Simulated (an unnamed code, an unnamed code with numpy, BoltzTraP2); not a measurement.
# Band extrema and thermoelectric coefficients of Ga2O3, part 4 of 4

Aim: where do the bands of Ga2O3 have their extrema, how heavy are electrons and holes, and what Seebeck coefficient follows?

unnamed code; DFT LDA, scalar-relativistic, plane waves, PAW.

So far, gap (eV): step 7 (curvature at the band edges) 2.32.

**9. The same bands in BoltzTraP2 (continued)**

Resolved: 1.6 or more steps of the interpolation mesh to the thermal or Fermi wavevector, and some 400 points in the thermal shell; interpolated between the rows of .condtens and .halltens to the stated doping. Transport, by row, the first 40 of 48 rows:

```csv
T (K),"doping (cm^-3, + holes)",mu - E_VBM (eV),S x (uV/K),S y (uV/K),S z (uV/K),sigma/tau x (1/(Ω m s)),sigma/tau y (1/(Ω m s)),sigma/tau z (1/(Ω m s)),kappa_e/tau x (W/(m K s)),kappa_e/tau y (W/(m K s)),kappa_e/tau z (W/(m K s)),"R_H xyz, B along z (cm³/C)",resolved by the mesh
200,-1.00e21,3.393,0,-1,5.9,6.30e19,6.24e19,6.36e19,3.13e14,2.77e14,2.95e14,-0.00626,no
200,-3.00e20,2.896,0.2,-26.2,-22.8,2.18e19,2.42e19,2.47e19,1.31e14,9.64e13,1.07e14,-0.0207,no
200,-1.00e20,2.622,9.7,35.4,25.2,1.10e19,8.28e18,1.11e19,3.30e13,3.82e13,4.16e13,-0.0712,no
200,-3.00e19,2.467,-27.2,-20.8,7.4,2.87e18,2.45e18,2.94e18,1.46e13,1.52e13,1.46e13,-0.273,no
200,-1.00e19,2.396,-94.1,-70.6,-93.2,1.12e18,1.35e18,1.67e18,5.01e12,5.10e12,4.80e12,-0.527,no
200,-1.00e18,2.322,-242.2,-353.4,-392.6,1.18e17,8.19e16,7.15e16,5.07e11,1.35e11,1.39e11,-9.19,no
200,1.00e18,0.0973,712.5,697.9,756.5,8.98e15,4.59e15,1.14e16,3.16e10,1.76e10,3.69e10,6.11,yes
200,1.00e19,0.0574,514.4,500.1,558.2,8.98e16,4.58e16,1.14e17,3.17e11,1.76e11,3.71e11,0.611,yes
200,3.00e19,0.0381,420.3,406.6,463.5,2.69e17,1.37e17,3.45e17,9.52e11,5.27e11,1.11e12,0.204,yes
200,1.00e20,0.0161,318.4,306.7,359.7,8.96e17,4.48e17,1.18e18,3.18e12,1.74e12,3.71e12,0.0615,yes
200,3.00e20,-0.0063,229.1,221.8,264,2.67e18,1.29e18,3.76e18,9.56e12,5.09e12,1.12e13,0.0208,yes
200,1.00e21,-0.0372,141.5,142.6,152.2,8.53e18,3.92e18,1.41e19,3.14e13,1.56e13,4.09e13,0.00661,yes
400,-1.00e21,3.394,-9.2,-0.7,0.4,6.28e19,6.04e19,6.22e19,5.98e14,6.17e14,6.07e14,-0.00651,no
400,-3.00e20,2.893,-24.2,-35.3,-24.2,2.41e19,2.29e19,2.37e19,2.45e14,2.35e14,2.37e14,-0.0218,no
400,-1.00e20,2.624,-41.8,-30.4,-23,9.48e18,8.56e18,1.00e19,8.64e13,9.63e13,9.41e13,-0.068,no
400,-3.00e19,2.463,-92.9,-97.2,-83.2,3.00e18,2.88e18,3.15e18,2.77e13,2.96e13,3.49e13,-0.226,no
400,-1.00e19,2.381,-158.8,-147.7,-148.6,1.08e18,1.15e18,1.34e18,8.59e12,8.82e12,8.61e12,-0.603,no
400,-1.00e18,2.279,-337.4,-353.3,-366.8,1.14e17,1.12e17,1.21e17,8.67e11,6.46e11,6.00e11,-6.37,no
400,1.00e18,0.2378,797.3,797.5,808.3,7.48e15,3.55e15,1.16e16,3.96e10,2.06e10,5.49e10,7.34,yes
400,1.00e19,0.1584,599,599.3,609.9,7.48e16,3.55e16,1.16e17,3.97e11,2.07e11,5.51e11,0.734,yes
400,3.00e19,0.1203,504.5,504.9,515.2,2.24e17,1.06e17,3.47e17,1.19e12,6.20e11,1.65e12,0.245,yes
400,1.00e20,0.0781,401.2,401.9,411.4,7.44e17,3.52e17,1.16e18,3.96e12,2.06e12,5.53e12,0.0738,yes
400,3.00e20,0.0383,308,309.3,316.4,2.20e18,1.04e18,3.46e18,1.18e13,6.09e12,1.67e13,0.0249,yes
400,1.00e21,-0.0097,208.6,211.5,212.5,7.05e18,3.30e18,1.13e19,3.83e13,1.95e13,5.70e13,0.00779,yes
600,-1.00e21,3.393,-18.4,-13,-12.8,6.23e19,6.13e19,6.22e19,9.02e14,9.42e14,9.28e14,-0.0064,yes
600,-3.00e20,2.888,-38.5,-43,-35.7,2.43e19,2.34e19,2.38e19,3.48e14,3.51e14,3.53e14,-0.0213,no
600,-1.00e20,2.619,-69.8,-67.8,-60.4,9.32e18,8.95e18,9.84e18,1.26e14,1.33e14,1.36e14,-0.0644,no
600,-3.00e19,2.451,-132.5,-133,-127.9,3.00e18,2.99e18,3.27e18,3.84e13,3.84e13,4.37e13,-0.213,no
600,-1.00e19,2.357,-207.2,-202.8,-199.4,1.05e18,1.07e18,1.21e18,1.24e13,1.27e13,1.35e13,-0.626,no
600,-1.00e18,2.219,-394.6,-396.3,-398.5,1.08e17,1.09e17,1.21e17,1.23e12,1.15e12,1.16e12,-6.29,no
600,1.00e18,0.3907,831.5,838.7,835.1,6.46e15,3.08e15,1.03e16,4.00e10,2.36e10,6.01e10,8.38,yes
600,1.00e19,0.2715,633.2,640.4,636.7,6.46e16,3.08e16,1.03e17,4.03e11,2.38e11,6.04e11,0.838,yes
600,3.00e19,0.2146,538.6,545.9,542,1.94e17,9.23e16,3.08e17,1.21e12,7.14e11,1.81e12,0.28,yes
600,1.00e20,0.1517,434.9,442.3,438.2,6.44e17,3.07e17,1.03e18,4.03e12,2.38e12,6.05e12,0.0841,yes
600,3.00e20,0.0932,340.5,348.3,343.3,1.92e18,9.12e17,3.06e18,1.20e13,7.13e12,1.82e13,0.0283,yes
600,1.00e21,0.0251,237.5,246.3,238.9,6.19e18,2.95e18,9.96e18,3.97e13,2.36e13,6.10e13,0.00873,yes
800,-1.00e21,3.39,-25.8,-24.2,-25.5,6.21e19,6.20e19,6.24e19,1.20e15,1.23e15,1.24e15,-0.00631,yes
800,-3.00e20,2.882,-51.5,-53.3,-48.5,2.42e19,2.36e19,2.39e19,4.49e14,4.49e14,4.55e14,-0.021,no
800,-1.00e20,2.61,-92.5,-92,-86,9.19e18,9.01e18,9.67e18,1.61e14,1.63e14,1.69e14,-0.0632,no
800,-3.00e19,2.433,-164,-162.5,-158.6,2.96e18,2.96e18,3.23e18,4.82e13,4.80e13,5.20e13,-0.211,no
```

Where its mesh resolves the carriers it lies within 6 µV/K of the own sums, in the mean over directions.

**10. Transport again, with the gap or the interpolation changed**

A gap that is too small overstates the minority carriers when hot, so the conduction bands are shifted up rigidly.

This step: DFT LDA, scalar-relativistic, plane waves, PAW (unnamed code with numpy post-processing).

This step gave:

| Item | Value |
| --- | --- |
| gap used | 4.61 eV |

Mean of the diagonal. Table of Seebeck coefficient by n-type doping:

```csv
n-type doping (cm^-3),300 K (μV/K),600 K (μV/K),900 K (μV/K)
1.0e17,-,-593,-649
1.0e18,-,-395,-451
3.0e18,-,-303,-358
1.0e19,-,-206,-258
3.0e19,-,-130,-175
1.0e20,-35.3,-69.6,-101
3.0e20,-18.5,-38,-56.8
1.0e21,-7.1,-20.5,-
```

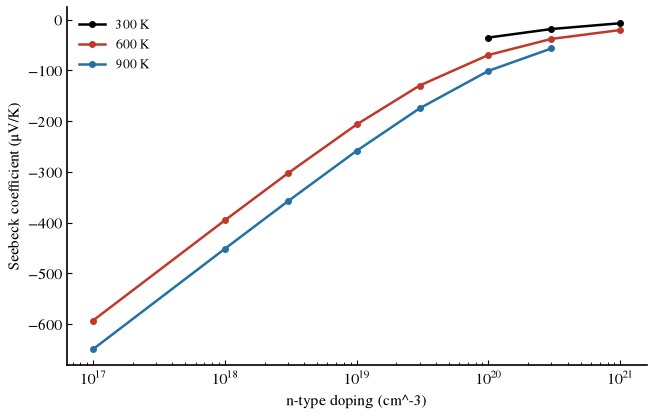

Seebeck coefficient against n-type doping.

Mean of the diagonal. Seebeck coefficient against p-type doping:

```csv
p-type doping (cm^-3),300 K (μV/K),600 K (μV/K),900 K (μV/K)
1.0e17,969,1034,1061
1.0e18,770,836,863
3.0e18,676,741,768
1.0e19,572,637,664
3.0e19,478,542,570
1.0e20,375,439,466
3.0e20,282,344,371
1.0e21,186,241,267
```

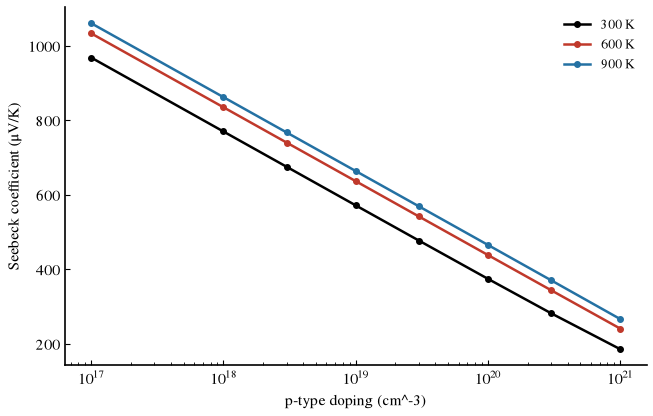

Seebeck coefficient, plotted against p-type doping.

Settings: bands on 10×10×6 points, 947 star functions (5 a point), sums on 70×70×33; conduction bands shifted by 2.29 eV, to a gap of 4.61 eV (a typed value near the measured gaps).

For p-type 1e18 cm⁻³ at 900 K the Seebeck coefficient goes from 863 to 863 µV/K.

**11. Results**

```json
{
  "gap": "2.325 eV, indirect",
  "valence-band maximum": "k = (-0.55, -0.45, 0.5)",
  "conduction-band minimum": "Γ",
  "electron masses (mₑ)": "0.229, 0.239, 0.25",
  "hole masses (mₑ)": "3.32, 3.69, 5.17",
  "hole valleys": "2",
  "Seebeck coefficient at 300 K, p-type 1e19 cm⁻³ (x, y, z)": "567, 564, 585 µV/K"
}
```

In words: Ga2O3 has an indirect gap of 2.32 eV at this level, from k = (-0.55, -0.45, 0.5) to Γ, with conductivity masses of 0.24 mₑ (from the curvature) for electrons and 3.9 mₑ for holes. The conduction valley is nearly isotropic. At 1e20 cm⁻³ and 300 K the power factor over τ is larger for holes, by a factor of 9.6; equal relaxation times are assumed, which favours heavy bands. BoltzTraP2 and the finer own interpolation differ by 0 µV/K in the median over 7 shared points, 6 at most. Between 1e17 and 1e18 cm⁻³ the Seebeck coefficient of holes falls by 198 µV/K, the (k/e) ln 10 = 198 µV/K a decade of a non-degenerate gas. At 300 K and 1e18 cm⁻³ the holes give a Lorenz number of 1.50e-8 V²/K², against 1.86e-8 for one parabolic band: bands that are flat along one direction or narrow against kT pull it down (1.49e-8 in two dimensions). Semilocal functionals usually give gaps that are too small, and light masses that are too light along with them. Spin–orbit coupling is left out, which can shift and split bands of the heavier elements. The cell is held at the given size, where this functional leaves a pressure of -3.8 GPa; gaps, masses and elastic constants belong to that cell. Heavy hole masses rest on level differences of a few meV, which the changing plane-wave count disturbs at this cutoff; they can be off by a quarter.

Calculation against experiment:

| quantity | measured | LDA |
| --- | --- | --- |
| band gap (least gap) (eV) | 4.52 | 2.32 (-2.20 eV) |
| effective mass (band mass at the minimum) (m_e) | 0.28 | 0.24 (-14.6 %) |

Measured values from arxiv:1511.02601 (2015) and arxiv:1908.09569 (2019).

**Verdict.** The band gap is off by -2.20 eV: a clear miss. Local and semilocal functionals usually give gaps below the measured ones. An optical gap can lie under the band gap by the exciton's binding. Zero-point and thermal motion shift the measured gap. The effective mass is off by -14.6 %: fair agreement.

Wall times in the study that this comes from, which may hold more runs than are used here (LDA, Ga2O3, 10 atoms, dense mesh 10×10×6), all on 4 threads of Intel Xeon at 2.50GHz (Skylake/Cascade Lake), shared host:

| program | run | k-mesh | cutoff | wall time |
| --- | --- | --- | --- | --- |
| unnamed code | SCF, dense-mesh levels and bands, from a saved state | 10×10×6 | 420 eV | 44 s |
| BoltzTraP2 | BoltzTraP2 interpolation and integration | – | – | 13 s |

Each time is that of one step. Some steps read the files of earlier runs, which need not all be listed here.

[Launcher and loader lines and one remark on files are left out of these logs.]

[Logs are printed without paths, hosts, clocks, repeated set-up lines and the standing remarks that a program may print on its own settings, such as how far it seeks lower states.]

[Hosts, paths, dates, database ids (printed as entryN), source tags and the programs' standing remarks are cut or masked in the printed files.]
